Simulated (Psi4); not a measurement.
# B3LYP/6-31G(d) (spherical functions) run of SO2F2 (sulfuryl fluoride)

What is the vertical electron affinity of SO2F2 (sulfuryl fluoride) at B3LYP/6-31G* (spherical functions)? 

The calculation is run with Psi4 1.11.

1 further run of the same task is left out (set aside as unsound or not needed). Runs told in other sessions of the task aren't counted.

**What was measured.**

From NIST CCCBDB, for the gas: dipole moment 1.12 D.

The results are compared with them further down.

### 1 The structure to begin with

SO2F2 has 5 atoms, charge 0, and is taken as a singlet. SMILES: `O=S(=O)(F)F`. The coordinates come from a PBE0-D4/def2-TZVP relaxation.

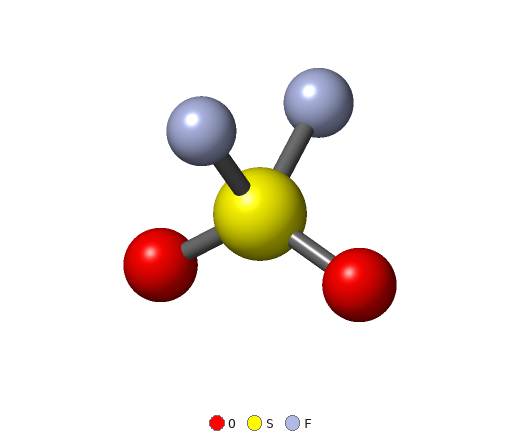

The structure, seen from a chosen angle (oxygen red, sulfur yellow, fluorine light blue).

### 2 The energy at B3LYP/6-31G(d) (spherical functions)

input.json reads:

```json
{
 "schema_name": "qcschema_input",
 "schema_version": 1,
 "molecule": {
  "schema_name": "qcschema_molecule",
  "schema_version": 2,
  "symbols": ["O", "S", "O", "F", "F"],
  "geometry": [-0.73359168, -0.28553762, 2.68662363, 0.13398158, -0.18311446, 0.18122474, 2.13463463, -1.62932186, -0.79122833, -2.15598854, -0.50569071, -1.58245666, 0.620964, 2.60366465, -0.49397441],
  "molecular_charge": 0,
  "molecular_multiplicity": 1,
  "fix_symmetry": "c1"
 },
 "driver": "energy",
 "model": {
  "method": "b3lyp",
  "basis": "6-31G*"
 },
 "keywords": {
  "puream": true,
  "e_convergence": 1e-09,
  "d_convergence": 1e-08,
  "scf_type": "pk",
  "dft_radial_points": 99,
  "dft_spherical_points": 590,
  "scf_properties": ["LOWDIN_CHARGES", "MAYER_INDICES", "WIBERG_LOWDIN_INDICES"]
 }
}
```

Run with:

```sh
$ psi4 --qcschema input.json -n 1 --memory 1600MB
```

stdout:

```text
[...]
  Running in c1 symmetry.
[...]
  Nuclear repulsion =  291.836081374620960
[...]
  Multiplicity = 1
[...]
  Nalpha       = 25
  Nbeta        = 25
[...]
    Number of basis functions: 74
[...]
   @RKS iter   1:  -747.90630557753457    7.72649e-01   1.26852e-02 DIIS/ADIIS
[...]
   @RKS iter  12:  -748.22529976245869   -5.68434e-13   9.98787e-09 DIIS
[...]
    Orbital Energies [Eh]
    ---------------------
    Doubly Occupied:
       1A    -89.226303     2A    -24.789960     3A    -24.789914
       4A    -19.209191     5A    -19.209175     6A     -8.253629
       7A     -6.219655     8A     -6.218664     9A     -6.215440
      10A     -1.366989    11A     -1.292607    12A     -1.165972
      13A     -1.099658    14A     -0.734925    15A     -0.653362
      16A     -0.583989    17A     -0.572624    18A     -0.525971
      19A     -0.519393    20A     -0.496067    21A     -0.477458
      22A     -0.433567    23A     -0.422169    24A     -0.381234
      25A     -0.366139
[...]
  @RKS Final Energy:  -748.22529976245869
   => Energetics <=
    Nuclear Repulsion Energy =            291.8360813746209601
    One-Electron Energy =               -1612.7683204764682614
    Two-Electron Energy =                 624.3529824780357558
    DFT Exchange-Correlation Energy =     -51.6460431386472578
    Empirical Dispersion Energy =           0.0000000000000000
    VV10 Nonlocal Energy =                  0.0000000000000000
    Total Energy =                       -748.2252997624586897
[...]
 Multipole Moments:
 ------------------------------------------------------------------------------------
     Multipole            Electronic (a.u.)      Nuclear  (a.u.)        Total (a.u.)
 ------------------------------------------------------------------------------------
 L = 1.  Multiply by 2.5417464519 to convert [e a0] to [Debye]
 Dipole X            :         -0.9629494            0.7479968           -0.2149526
 Dipole Y            :          1.3160281           -1.0223140            0.2937141
 Dipole Z            :         -1.3027773            1.0118444           -0.2909328
 Magnitude           :                                                    0.4659555
[...]
```

The result, in JSON:

```text
{
 "driver": "energy",
 "model": {
  "method": "b3lyp",
  "basis": "6-31G*"
 },
 "success": true,
 "return_result": -748.2252997624587,
 "properties": {
  "calcinfo_nbasis": 74,
  "calcinfo_nmo": 74,
  "calcinfo_nalpha": 25,
  "calcinfo_nbeta": 25,
  "calcinfo_natom": 5,
  "nuclear_repulsion_energy": 291.83608137462096,
  "return_energy": -748.2252997624587,
  "scf_one_electron_energy": -1612.7683204764683,
  "scf_two_electron_energy": 624.3529824780358,
  "scf_xc_energy": -51.64604313864726,
  "scf_dipole_moment": [-0.2149525654783795, 0.2937140919981678, -0.2909328402195803],
  "scf_total_energy": -748.2252997624587,
  "scf_iterations": 12
 }
}
```

Run time: 18 s. Hardware: 1 thread of Intel Xeon Platinum 8259CL at 2.50GHz (Skylake/Cascade Lake), shared host; peak memory 0.8 GiB.

### 3 The doublet anion, same level

job.py reads:

```python
import psi4

psi4.set_memory(1600000000)
psi4.set_num_threads(1)
psi4.set_output_file('f2o2s.out', False)

molecule = psi4.geometry("""
-1 2
O     -0.388200    -0.151100     1.421700
S      0.070900    -0.096900     0.095900
O      1.129600    -0.862200    -0.418700
F     -1.140900    -0.267600    -0.837400
F      0.328600     1.377800    -0.261400
symmetry c1
""")

options = {'reference': 'uks', 'puream': True, 'e_convergence': 1e-09, 'd_convergence': 1e-08, 'scf_type': 'pk', 'dft_radial_points': 99, 'dft_spherical_points': 590, 'maxiter': 100}
psi4.set_options(options)

energy_value = psi4.energy("b3lyp/6-31G*", molecule=molecule)
print(f'b3lyp/6-31G* energy: {energy_value:.10f} Eh')
```

Run with:

```sh
$ python job.py
```

f2o2s.out:

```text
[...]
  Running in c1 symmetry.
[...]
  Nuclear repulsion =  291.836081150759412
[...]
  Multiplicity = 2
[...]
  Nalpha       = 26
  Nbeta        = 25
[...]
    Number of basis functions: 74
[...]
   @UKS iter   1:  -747.73662269660383    9.42332e-01   1.37209e-02 ADIIS/DIIS
[...]
   @UKS iter  14:  -748.11153242512808   -8.07177e-12   9.85814e-09 DIIS
[...]
   @S^2 Observed:                7.522820410E-01
[...]
    Orbital Energies [Eh]
    ---------------------
    Alpha Occupied:
       1A    -88.869691     2A    -24.473873     3A    -24.473807
       4A    -18.898530     5A    -18.898519     6A     -7.906866
       7A     -5.869861     8A     -5.869825     9A     -5.867712
      10A     -1.065350    11A     -0.996260    12A     -0.868863
      13A     -0.803578    14A     -0.449455    15A     -0.365262
      16A     -0.299912    17A     -0.285299    18A     -0.240628
      19A     -0.229020    20A     -0.208670    21A     -0.200016
      22A     -0.151310    23A     -0.136633    24A     -0.094937
      25A     -0.081837    26A      0.220365
    Alpha Virtual:
[...]
  @UKS Final Energy:  -748.11153242512808
   => Energetics <=
    Nuclear Repulsion Energy =            291.8360811507594121
    One-Electron Energy =               -1627.9582337000776988
    Two-Electron Energy =                 640.0347758878833702
    DFT Exchange-Correlation Energy =     -52.0241557636931304
    Empirical Dispersion Energy =           0.0000000000000000
    VV10 Nonlocal Energy =                  0.0000000000000000
    Total Energy =                       -748.1115324251280754
  UHF NO Occupations:
  HONO-2 :   24  A 1.9997254
  HONO-1 :   25  A 1.9994691
[...]
 Multipole Moments:
 ------------------------------------------------------------------------------------
     Multipole            Electronic (a.u.)      Nuclear  (a.u.)        Total (a.u.)
 ------------------------------------------------------------------------------------
 L = 1.  Multiply by 2.5417464519 to convert [e a0] to [Debye]
 Dipole X            :         -1.0937343            0.7479968           -0.3457375
 Dipole Y            :          1.4944962           -1.0223140            0.4721822
 Dipole Z            :         -1.4795396            1.0118444           -0.4676952
 Magnitude           :                                                    0.7491523
[...]
```

On the terminal:

```text
b3lyp/6-31G* energy: -748.1115324251 Eh
```

Wall time 29 s (1 thread of Intel Xeon Platinum 8259CL at 2.50GHz (Skylake/Cascade Lake), shared host); peak memory 0.8 GiB.

### 4 What came out

At B3LYP/6-31G* (spherical functions):

| quantity | value |
| --- | --- |
| singlet SO2F2: total energy | -748.22530 Eh |
| singlet SO2F2: dipole moment | 1.18 D |
| singlet SO2F2: HOMO energy | -9.96 eV |
| singlet SO2F2: LUMO energy | 0.14 eV |
| singlet SO2F2: HOMO–LUMO gap | 10.11 eV |
| doublet anion: total energy | -748.11153 Eh |
| doublet anion: HOMO energy (highest over α and β) | 6.00 eV |
| doublet anion: LUMO energy (lowest over α and β) | 8.54 eV |
| doublet anion: ⟨S²⟩ | 0.752 |
| vertical electron affinity (to the doublet anion) | -3.096 eV |

**Reading.** The anion lies 3.10 eV (299 kJ/mol) above the neutral: the electron isn't bound at this level, and such a value depends on the basis. Without diffuse functions anions come out too high. At B3LYP/6-31G*: The measured dipole moment is 1.12 D (NIST CCCBDB); the computed value is 0.06 D (6 %) too high. The HOMO (doublet anion) lies at positive energy, 6.00 eV, from the functional's self-interaction, a short basis or an electron that isn't bound; only total energies against the neutral tell.
